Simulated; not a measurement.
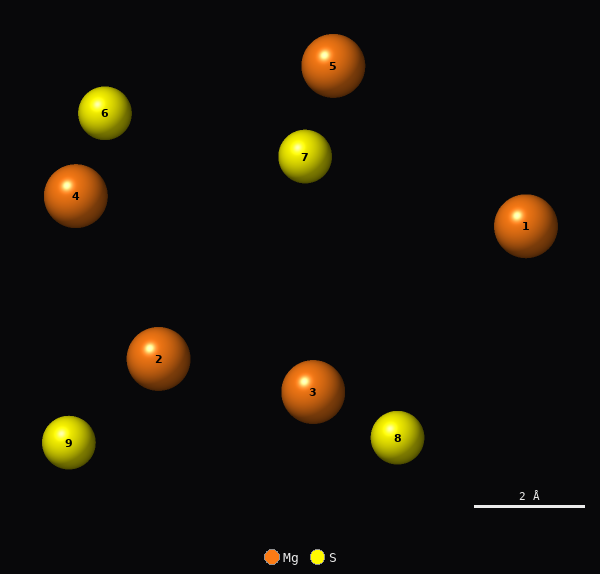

The input geometry (ball-and-stick view, seen at a tilt; atoms are numbered from 1 in the order of the input).

# Single-point calculation, with input and output: Mg5S4

System: Mg5S4.
Method: RKS wB97X/x2c-TZVPPall.

Some settings of this run were made unusual or wrong on purpose. The geometry comes from this level: B3LYP-D4/def2-SVP. Figures and captions count atoms from 1; the log counts them from 0 in places.

**Input file**
```yaml
crystal:
  periodic: [false, false, false]
  atoms:
    - {symbol: Mg, position_ang: [-0.860730, -5.047808, 2.827182]}
    - {symbol: Mg, position_ang: [-2.875575, 1.599267, 0.990663]}
    - {symbol: Mg, position_ang: [-0.522966, -1.114394, -3.211374]}
    - {symbol: Mg, position_ang: [2.100226, 3.374851, -1.009086]}
    - {symbol: Mg, position_ang: [2.836384, -1.321495, 2.427428]}
    - {symbol: S, position_ang: [0.878138, 2.770382, 3.406433]}
    - {symbol: S, position_ang: [3.925834, -0.740956, -2.046635]}
    - {symbol: S, position_ang: [-3.591140, -2.822804, -0.190835]}
    - {symbol: S, position_ang: [-1.890171, 3.302976, -3.193796]}
basis:
  gaussian: {orbitals: x2c-TZVPPall}
hamiltonian: {xc: {name: wB97X}}
scf: {lower_state_search: off}
output: {forces: true}
```

Run as:
```bash
dft run in.yaml --threads 4 --pin off --events-out ev --progress --plain --max-ram 4787MiB
```

**Output**
```
Functional definition: wB97X
  name "wB97X"
  cite "Chai & Head-Gordon, J. Chem. Phys. 128, 084106 (2008) doi:10.1063/1.2834918"
  cite "Becke, J. Chem. Phys. 107, 8554 (1997) doi:10.1063/1.475007"
  parameter omega = 0.3/bohr
  parameter cx = 0.157706
  parameter cx1 = 0.726479
  parameter cx2 = 1.04760
  parameter cx3 = -5.70635
  parameter cx4 = 13.2794
  parameter css1 = -4.33879
  parameter css2 = 18.2308
  parameter css3 = -31.7430
  parameter css4 = 17.2901
  parameter cos1 = 2.37031
  parameter cos2 = -11.3995
  parameter cos3 = 6.58405
  parameter cos4 = -3.78132
  # The coefficients of nought are those of the uniform gas.
  exchange = spin_sum(e_x_unif_sr(omega)*poly(b97_u_x, 1 - cx, cx1, cx2, cx3, cx4)) + cx*exact_x_sr(omega)
      + exact_x_lr(omega)
  correlation = spin_sum(e_c_pw_same_spin*poly(b97_u_same, 1, css1, css2, css3, css4))
      + integral(e_c_pw_opposite_spin*poly(b97_u_opposite, 1, cos1, cos2, cos3, cos4))
these checks for a lower state are left out or cut short: stability, starts, cluster_reference, orbital_swaps, neighbouring_geometries, increment
2656 factors; their error is unknown
555 factors; integrals over basis functions are off by at most 3.6e-5 eV
mean field evaluation 1: about -70666.9915 eV, gradient 7.8e1 eV
mean field evaluation 2: about -70213.9480 eV, gradient 2.0e2 eV
mean field evaluation 4: about -70598.9398 eV, gradient 8.5e1 eV
mean field evaluation 8: about -70678.5896 eV, gradient 6.6e1 eV
mean field evaluation 16: about -70707.1748 eV, gradient 1.7e0 eV
mean field -70707.34468830 eV, -2598.4469901353 hartree, gradient 2.7e-6 eV, S^2 0.000000; 0 other end points of the search recorded, 0 dependent functions left out
the calculation of the forces begins
reference -70707.34462353 eV, -2598.4469877550 hartree; 62, 62 occupied and 266, 266 virtual orbitals, 2656 factors
Total energy: -70707.34462353 eV, -2598.4469877550 hartree
Relativity: scalar
Atom 0 at    -0.860730    -5.047808     2.827182 Å, force    -0.006013     0.070077    -0.051659 eV/Å
Atom 1 at    -2.875575     1.599267     0.990663 Å, force     0.049683    -0.335670    -0.142558 eV/Å
Atom 2 at    -0.522966    -1.114394    -3.211374 Å, force    -0.107630     0.391459     0.111489 eV/Å
Atom 3 at     2.100226     3.374851    -1.009086 Å, force    -0.184779    -0.162725     0.352074 eV/Å
Atom 4 at     2.836384    -1.321495     2.427428 Å, force    -0.000644     0.106103    -0.372634 eV/Å
Atom 5 at     0.878138     2.770382     3.406433 Å, force     0.080314    -0.036924    -0.453531 eV/Å
Atom 6 at     3.925834    -0.740956    -2.046635 Å, force    -0.182806     0.009816     0.363397 eV/Å
Atom 7 at    -3.591140    -2.822804    -0.190835 Å, force     0.164704     0.368559     0.094131 eV/Å
Atom 8 at    -1.890171     3.302976    -3.193796 Å, force     0.187171    -0.410695     0.099292 eV/Å
Dipole moment:     0.382116    -0.022212     0.113377 e Å
Checks for a lower state left out: stability, starts, cluster_reference, orbital_swaps, neighbouring_geometries, increment
```

**What the run reported**

- outcome: converged
- total energy: −70707.3446 eV
- largest force (length of the vector): 0.462 eV/Å
- dipole moment: 1.92 D
- hardware: 4 threads of Arm Neoverse V2, 23 GiB of memory available, shared host
- wall time: 49 s (CPU time 3.1 min)
- peak memory: 1.7 GiB

**Diagnosis**

A setting was made wrong on purpose: the coordinates are scaled as if typed in the wrong unit. The program still converged, but the numbers can't be taken as results for the intended system.
